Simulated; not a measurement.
# MgB₂: reflectivity from infrared to ultraviolet

MgB₂, hexagonal, space group P6/mmm (No. 191), a = 3.085 Å and c = 3.523 Å. The program computed the response with PBE, for independent particles, on a mesh of 15 × 15 × 11 k-points. The carriers enter as a Drude term with a damping of 0.05 eV, which is set by hand. The field points along the optic axis.

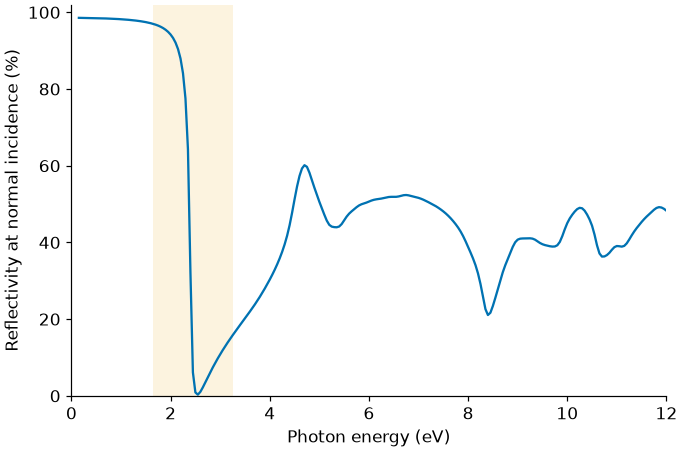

At 0.5 eV the metal reflects 98 % of the light. Within the visible range (shaded) the value runs between 0 and 97 %. Reflectivity falls under one half at 2.4 eV. The carriers alone would have a plasma energy of 6.8 eV; transitions between bands shape the curve as well.

Local fields are left out.

Measured cost: 33 s on 4 threads of AMD EPYC (Zen 3), shared host (SCF and optical response, PBE, MgB2, 3 atoms, k-mesh 12×12×9, cutoff 420 eV, dense mesh 15×15×11).
